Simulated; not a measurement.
# Formation energy of V_Ti–H₂ in TiO₂

A Ti vacancy with two hydrogen atoms (V_Ti–H₂) in TiO₂ (I4₁/amd), in a supercell of 96 atoms. The total energies were computed with HSE06. Formation energies are given with chemical potentials of the pure elements. For Ti that is the Ti-rich limit. Other conditions shift all charge states alike, by an amount that depends on the compounds of H too. The solid line is the lowest formation energy, dotted lines continue each charge state, and the slope is the charge.

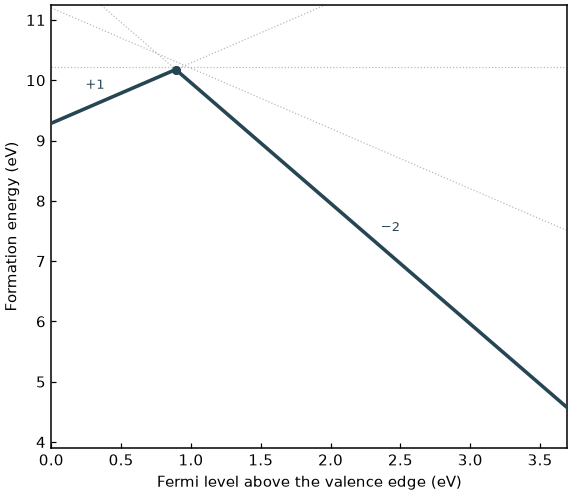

From the valence edge to the conduction edge the lowest charge state goes +1 → −2. The transition level is ε(+1/−2) = 0.89 eV, counted from the valence edge. 0 and −1 are never the lowest state: the defect goes from +1 straight to −2, which is called negative-U behaviour.

Charge states from +1 to −2 were run. The corrections for finite cell size reach 0.50 eV. The gap is 3.70 eV in HSE06. H is taken from the pure element. If one of its compounds is more stable under these conditions, the defect costs more, by the same amount in every charge state.

Wall times in the study that this comes from, which may hold more runs than are used here, on shared hosts:

| run | level | formula | atoms | charge | k-mesh | cutoff | hardware | runs | wall time |
| --- | --- | --- | --- | --- | --- | --- | --- | --- | --- |
| relaxation of atoms | HSE06 | Ti31H2O64 | 97 | -2 to 0 | 1×1×1 | 420 eV | 1 × NVIDIA GB200 with 32 threads of Arm Neoverse V2 | 2 | 18 to 33 s each |
| relaxation of atoms | HSE06, spin-polarised | Ti31H2O64 | 97 | -2 to +1 | 1×1×1 | 420 eV | 1 × NVIDIA GB200 with 32 threads of Arm Neoverse V2 | 4 | 34 to 42 s each |
| relaxation of atoms | HSE06 | TiO2 | 24 | 0 | 2×2×1 | 420 eV | 1 × NVIDIA GB200 with 32 threads of Arm Neoverse V2 | 1 | 6.1 s |
| SCF, from a saved state | HSE06 | Ti31H2O64 | 97 | -2 to 0 | 1×1×1 | 420 eV | 1 × NVIDIA GB200 with 32 threads of Arm Neoverse V2 | 2 | 6.8 to 7 s each |
| SCF and fields at the nuclei, from a saved state | HSE06, spin-polarised | Ti31H2O64 | 97 | -2 to +1 | 1×1×1 | 420 eV | 1 × NVIDIA GB200 with 32 threads of Arm Neoverse V2 | 4 | 17 to 18 s each |
| SCF and bands | HSE06 | TiO2 | 24 | 0 | 2×2×1 | 420 eV | 1 × NVIDIA GB200 with 32 threads of Arm Neoverse V2 | 1 | 1.8 min |
| place-levels (post-processing) | HSE06 | Ti31H2O64 | 97 | 0 | – | – | 32 threads of Arm Neoverse V2 | 1 | 0.4 s |

Each time is that of one step. Some steps read the files of earlier runs, which need not all be listed here.
